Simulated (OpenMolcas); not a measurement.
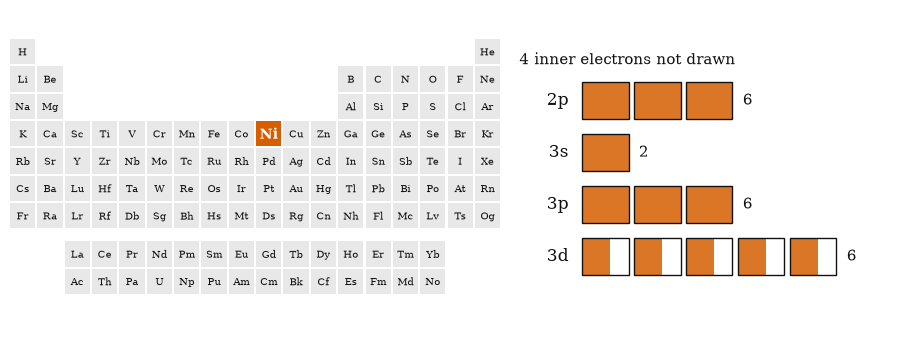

Left, the place of nickel in the periodic table; right, the outer shells of the leading configuration of the lowest level: a box for each of the 2l + 1 orbitals, shaded by the share of the shell that is filled, with the electron count at the right.

Multiconfigurational calculation for Ni⁴⁺ (part 1 of 2)

- system: Ni⁴⁺, among 6 point charges of −2 e at 1.66 Å, octahedron (Oh), whose field is part of the energies.
- method: state-averaged CASSCF, active space 6 electrons in the shell 3d, basis ANO-RCC-VDZP, DKH2 scalar Hamiltonian, spin-orbit coupling by RASSI with atomic mean-field integrals (OpenMolcas)

**Input file**
```
&GATEWAY
Coord
1

Ni 0.0 0.0 0.0
Basis=ANO-RCC-VDZP
Group=XYZ
NoMove
AngMom=0.0 0.0 0.0
AMFI
XField
3 Angstrom 0
1.660000 0.000000 0.000000 -2.000000
0.000000 1.660000 0.000000 -2.000000
0.000000 0.000000 1.660000 -2.000000
&SEWARD
&RASSCF
FileOrb=start.orb
Symmetry=1
Spin=5
nActEl=6 0 0
Inactive=3 6
Ras2=5 0
CIRoot=5 5 1
SDav=5
CIMx=300
Iter=120 100
PrWF=0.3
OrbListing=Nothing
MaxOrb=0
>>> COPY $Project.JobIph JOB001
&RASSCF
FileOrb=start.orb
Symmetry=1
Spin=3
nActEl=6 0 0
Inactive=3 6
Ras2=5 0
CIRoot=45 45 1
SDav=45
CIMx=300
Iter=120 100
PrWF=0.3
OrbListing=Nothing
MaxOrb=0
>>> COPY $Project.JobIph JOB002
&RASSCF
FileOrb=start.orb
Symmetry=1
Spin=1
nActEl=6 0 0
Inactive=3 6
Ras2=5 0
CIRoot=50 50 1
SDav=50
CIMx=300
Iter=120 100
PrWF=0.3
OrbListing=Nothing
MaxOrb=0
>>> COPY $Project.JobIph JOB003
&RASSI
NrOfJobIphs=3 5 45 50
1 2 3 4 5
1 2 3 4 5 6 7 8 9 10 11 12 13 14 15 16 17 18 19 20 21 22 23 24 25 26 27
28 29 30 31 32 33 34 35 36 37 38 39 40 41 42 43 44 45
1 2 3 4 5 6 7 8 9 10 11 12 13 14 15 16 17 18 19 20 21 22 23 24 25 26 27
28 29 30 31 32 33 34 35 36 37 38 39 40 41 42 43 44 45 46 47 48 49 50
IphNames
JOB001
JOB002
JOB003
EJob
SpinOrbit
DIPRint=1.0
SOCoupling=1000.0
Subsets=2
Property=9
'ANGMOM' 1 'ANGMOM' 2 'ANGMOM' 3 'MLTPL  1' 1 'MLTPL  1' 2 'MLTPL  1' 3
'AMFI' 1 'AMFI' 2 'AMFI' 3
SOProperty=3
'ANGMOM' 1 'ANGMOM' 2 'ANGMOM' 3
```

The file start.orb holds starting orbitals from an earlier step. A driver script formed the levels outside the program, from RASSI's spin-orbit matrix and the active-space energies, averaged over the components of each term or state.

Run as:
```bash
OMP_NUM_THREADS=1 MOLCAS_MEM=1689 MOLCAS_PROJECT=a pymolcas a.inp > a.log  # once for each step of the input, in one work folder
```

**Output (extracts)**
```
--- SEWARD ---
Basis set label: NI.ANO-RCC...5S4P2D1F.

      Electronic valence basis set:
      ------------------
      Associated Effective Charge  28.000000 au
      Associated Actual Charge     28.000000 au
      Nuclear Model: Point charge

      Shell  nPrim  nBasis  Cartesian Spherical Contaminant
         s      21       5        X
         p      15       4        X
         d      10       2                 X
         f       6       1                 X
                  Relativistic Douglas-Kroll-Hess integrals:
                    - DKH order of Hamiltonian: 2
                    - DKH order of Properties : 0
                  Atomic mean-field integrals
--- RASSCF ---
Wave function specifications:
      -----------------------------

      Number of closed shell electrons          18
      Number of electrons in active shells       6
      Max number of holes in RAS1 space          0
      Max nr of electrons in RAS3 space          0
      Number of inactive orbitals                9
      Number of active orbitals                  5
      Number of secondary orbitals              20
      Spin quantum number                      2.0
      State symmetry                             1
Orbital specifications:
      -----------------------

      Symmetry species                           1   2
                                                ag  au
      Frozen orbitals                            0   0
      Inactive orbitals                          3   6
      Active orbitals                            5   0
      RAS1 orbitals                              0   0
      RAS2 orbitals                              5   0
      RAS3 orbitals                              0   0
      Secondary orbitals                         7  13
      Deleted orbitals                           0   0
      Number of basis functions                 15  19
      Number of CSFs                             5
      Number of root(s) required                 5
      Iter CI   SX   CI       RASSCF       Energy    max ROT     max BLB   max BLB  Level Ln srch  Step   QN
          iter iter root      energy       change     param      element    value   shift minimum  type update
 Nr of preliminary CI iterations:   1
      Total energies have been shifted. Add                -1000.00 au
        1   1    6    0  -529.44268867    0.00E+00  -2.14E-01*   6  13 1  8.90E-01*  0.00   0.00    SX    NO
        2   1    6    0  -530.26061106   -8.18E-01* -3.85E-02    6  12 2  4.08E-01*  0.33   0.00    SX    NO
        3   1    5    0  -530.30236057   -4.17E-02* -2.48E-02    6  13 1  7.32E-02*  0.16   0.00    SX    NO
        4   1    5    0  -530.30758881   -5.23E-03*  1.11E-02    6  12 2  5.55E-02*  0.24   0.00    SX    NO
        5   1    5    0  -530.30889961   -1.31E-03* -3.70E-03    6  12 2 -2.40E-02*  0.20   0.68    QN   YES
        6   1    4    0  -530.30928728   -3.88E-04* -6.41E-05    8  15 1  2.30E-04*  0.21   1.01    QN   YES
        7   1    3    0  -530.30928734   -6.11E-08* -8.03E-06    5  11 2  4.02E-05   0.21   1.12    QN   YES
        8   1    3    0  -530.30928734   -1.18E-09  -2.06E-07    6  12 2  3.07E-06   0.21   1.04    QN   YES
      Convergence after  8 iterations
        9   1    3    0  -530.30928734   -2.73E-12  -2.06E-07    3  12 2 -7.98E-08   0.21   1.04    QN   YES
      Natural orbitals and occupation numbers for root  1
      sym 1:   2.000000   1.000000   1.000000   1.000000   1.000000
      Natural orbitals and occupation numbers for root  2
      sym 1:   1.000000   1.000000   1.000000   2.000000   1.000000
      Natural orbitals and occupation numbers for root  3
      sym 1:   1.000000   2.000000   1.000000   1.000000   1.000000
::    RASSCF root number  1 Total energy:  -1530.31938487
::    RASSCF root number  2 Total energy:  -1530.31938487
::    RASSCF root number  3 Total energy:  -1530.31938487
::    RASSCF root number  4 Total energy:  -1530.29414104
::    RASSCF root number  5 Total energy:  -1530.29414104
--- RASSCF ---
Wave function specifications:
      -----------------------------

      Number of closed shell electrons          18
      Number of electrons in active shells       6
      Max number of holes in RAS1 space          0
      Max nr of electrons in RAS3 space          0
      Number of inactive orbitals                9
      Number of active orbitals                  5
      Number of secondary orbitals              20
      Spin quantum number                      1.0
      State symmetry                             1
Orbital specifications:
      -----------------------

      Symmetry species                           1   2
                                                ag  au
      Frozen orbitals                            0   0
      Inactive orbitals                          3   6
      Active orbitals                            5   0
      RAS1 orbitals                              0   0
      RAS2 orbitals                              5   0
      RAS3 orbitals                              0   0
      Secondary orbitals                         7  13
      Deleted orbitals                           0   0
      Number of basis functions                 15  19
      Number of CSFs                            45
      Number of root(s) required                45
      Iter CI   SX   CI       RASSCF       Energy    max ROT     max BLB   max BLB  Level Ln srch  Step   QN
          iter iter root      energy       change     param      element    value   shift minimum  type update
 Nr of preliminary CI iterations:   1
      Total energies have been shifted. Add                -1000.00 au
        1   1    3    0  -530.10634291    0.00E+00  -8.45E-03    6  13 1 -2.41E-02*  0.21   0.00    SX    NO
        2   1    5    0  -530.10705012   -7.07E-04* -2.52E-03    5  12 2 -1.78E-02*  0.19   0.00    SX    NO
        3   1    5    0  -530.10714550   -9.54E-05*  1.57E-03    5  12 2  5.95E-03*  0.20   0.00    SX    NO
        4   1    4    0  -530.10716753   -2.20E-05*  7.34E-04    5  12 2 -3.49E-03*  0.19   0.00    SX    NO
        5   1    4    0  -530.10717298   -5.45E-06*  2.52E-04    5  12 2  1.67E-03*  0.20   0.67    QN   YES
        6   1    3    0  -530.10717482   -1.85E-06* -1.78E-06    5  12 2 -7.13E-06   0.20   1.00    QN   YES
        7   1    2    0  -530.10717482   -7.53E-11   2.77E-07    5  12 2 -1.80E-06   0.20   1.19    QN   YES
      Convergence after  7 iterations
        8   1    2    0  -530.10717482   -5.00E-12   2.77E-07    5  12 1 -3.68E-08   0.20   1.19    QN   YES
      Natural orbitals and occupation numbers for root  1
      sym 1:   1.709009   0.336272   1.829000   0.901687   1.224032
      Natural orbitals and occupation numbers for root  2
      sym 1:   1.827034   0.254945   1.155132   0.986468   1.776422
      Natural orbitals and occupation numbers for root  3
      sym 1:   1.827895   0.955402   1.179971   0.284734   1.751999
::    RASSCF root number  1 Total energy:  -1530.19743804
::    RASSCF root number  2 Total energy:  -1530.19743804
::    RASSCF root number  3 Total energy:  -1530.19743804
::    RASSCF root number  4 Total energy:  -1530.18832442
::    RASSCF root number  5 Total energy:  -1530.18832442
::    RASSCF root number  6 Total energy:  -1530.18832442
::    RASSCF root number  7 Total energy:  -1530.17998081
::    RASSCF root number  8 Total energy:  -1530.17998081
::    RASSCF root number  9 Total energy:  -1530.17998081
::    RASSCF root number 10 Total energy:  -1530.17146062
::    RASSCF root number 11 Total energy:  -1530.17146062
::    RASSCF root number 12 Total energy:  -1530.16407947
::    RASSCF root number 13 Total energy:  -1530.16407947
::    RASSCF root number 14 Total energy:  -1530.16407947
::    RASSCF root number 15 Total energy:  -1530.16084392
::    RASSCF root number 16 Total energy:  -1530.16084392
::    RASSCF root number 17 Total energy:  -1530.16084392
::    RASSCF root number 18 Total energy:  -1530.15032527
::    RASSCF root number 19 Total energy:  -1530.14948668
::    RASSCF root number 20 Total energy:  -1530.14948668
::    RASSCF root number 21 Total energy:  -1530.14948668
::    RASSCF root number 22 Total energy:  -1530.14808323
::    RASSCF root number 23 Total energy:  -1530.14808323
::    RASSCF root number 24 Total energy:  -1530.14808323
::    RASSCF root number 25 Total energy:  -1530.13977723
::    RASSCF root number 26 Total energy:  -1530.13977723
::    RASSCF root number 27 Total energy:  -1530.12977560
::    RASSCF root number 28 Total energy:  -1530.12536587
::    RASSCF root number 29 Total energy:  -1530.12536587
::    RASSCF root number 30 Total energy:  -1530.12536587
--- RASSCF ---
Wave function specifications:
      -----------------------------

      Number of closed shell electrons          18
      Number of electrons in active shells       6
      Max number of holes in RAS1 space          0
      Max nr of electrons in RAS3 space          0
      Number of inactive orbitals                9
      Number of active orbitals                  5
      Number of secondary orbitals              20
      Spin quantum number                      0.0
      State symmetry                             1
Orbital specifications:
      -----------------------

      Symmetry species                           1   2
                                                ag  au
      Frozen orbitals                            0   0
      Inactive orbitals                          3   6
      Active orbitals                            5   0
      RAS1 orbitals                              0   0
      RAS2 orbitals                              5   0
      RAS3 orbitals                              0   0
      Secondary orbitals                         7  13
      Deleted orbitals                           0   0
      Number of basis functions                 15  19
      Number of CSFs                            50
      Number of root(s) required                50
      Iter CI   SX   CI       RASSCF       Energy    max ROT     max BLB   max BLB  Level Ln srch  Step   QN
          iter iter root      energy       change     param      element    value   shift minimum  type update
 Nr of preliminary CI iterations:   1
      Total energies have been shifted. Add                -1000.00 au
        1   1    3    0  -530.00653459    0.00E+00  -3.29E-03    7  15 1  9.87E-03*  0.19   0.00    SX    NO
        2   1    5    0  -530.00670999   -1.75E-04*  1.00E-03    5  11 2 -8.87E-03*  0.18   0.00    SX    NO
        3   1    4    0  -530.00673468   -2.47E-05* -6.22E-04    5  11 2  3.07E-03*  0.19   0.00    SX    NO
        4   1    4    0  -530.00674056   -5.89E-06*  2.97E-04    5  11 2 -1.81E-03*  0.18   0.00    SX    NO
        5   1    4    0  -530.00674207   -1.51E-06*  1.03E-04    5  11 2  8.81E-04*  0.19   0.66    QN   YES
        6   1    3    0  -530.00674260   -5.31E-07* -5.45E-07    5  11 2 -3.81E-06   0.18   1.00    QN   YES
        7   1    2    0  -530.00674260   -1.61E-11  -9.11E-08    5  11 2 -8.17E-07   0.18   1.16    QN   YES
      Convergence after  7 iterations
        8   1    2    0  -530.00674260    1.14E-12  -9.11E-08    5   8 2 -1.80E-08   0.18   1.16    QN   YES
      Natural orbitals and occupation numbers for root  1
      sym 1:   1.903388   1.903388   0.144918   0.144918   1.903388
      Natural orbitals and occupation numbers for root  2
      sym 1:   1.684874   1.252949   0.363042   0.766185   1.932950
      Natural orbitals and occupation numbers for root  3
      sym 1:   1.830549   1.935235   0.903373   0.225894   1.104949
::    RASSCF root number  1 Total energy:  -1530.14996473
::    RASSCF root number  2 Total energy:  -1530.13572307
::    RASSCF root number  3 Total energy:  -1530.13572307
::    RASSCF root number  4 Total energy:  -1530.13572307
::    RASSCF root number  5 Total energy:  -1530.12192804
::    RASSCF root number  6 Total energy:  -1530.12192804
::    RASSCF root number  7 Total energy:  -1530.12192804
::    RASSCF root number  8 Total energy:  -1530.11141613
::    RASSCF root number  9 Total energy:  -1530.11141613
::    RASSCF root number 10 Total energy:  -1530.10712582
::    RASSCF root number 11 Total energy:  -1530.10362143
::    RASSCF root number 12 Total energy:  -1530.10283208
::    RASSCF root number 13 Total energy:  -1530.10283208
::    RASSCF root number 14 Total energy:  -1530.10283208
::    RASSCF root number 15 Total energy:  -1530.10057991
::    RASSCF root number 16 Total energy:  -1530.10057991
::    RASSCF root number 17 Total energy:  -1530.10057991
::    RASSCF root number 18 Total energy:  -1530.09042163
::    RASSCF root number 19 Total energy:  -1530.09042163
::    RASSCF root number 20 Total energy:  -1530.08216000
::    RASSCF root number 21 Total energy:  -1530.08216000
::    RASSCF root number 22 Total energy:  -1530.08216000
::    RASSCF root number 23 Total energy:  -1530.05863606
::    RASSCF root number 24 Total energy:  -1530.05812677
::    RASSCF root number 25 Total energy:  -1530.05812677
::    RASSCF root number 26 Total energy:  -1530.05812677
::    RASSCF root number 27 Total energy:  -1530.03554315
::    RASSCF root number 28 Total energy:  -1530.03554315
::    RASSCF root number 29 Total energy:  -1530.01212639
::    RASSCF root number 30 Total energy:  -1530.00689415
```

(Continued in part 2.) Outcome of the run: converged.

Time and hardware: the OpenMolcas run behind this took 16 s of wall time on one thread (processor not recorded).
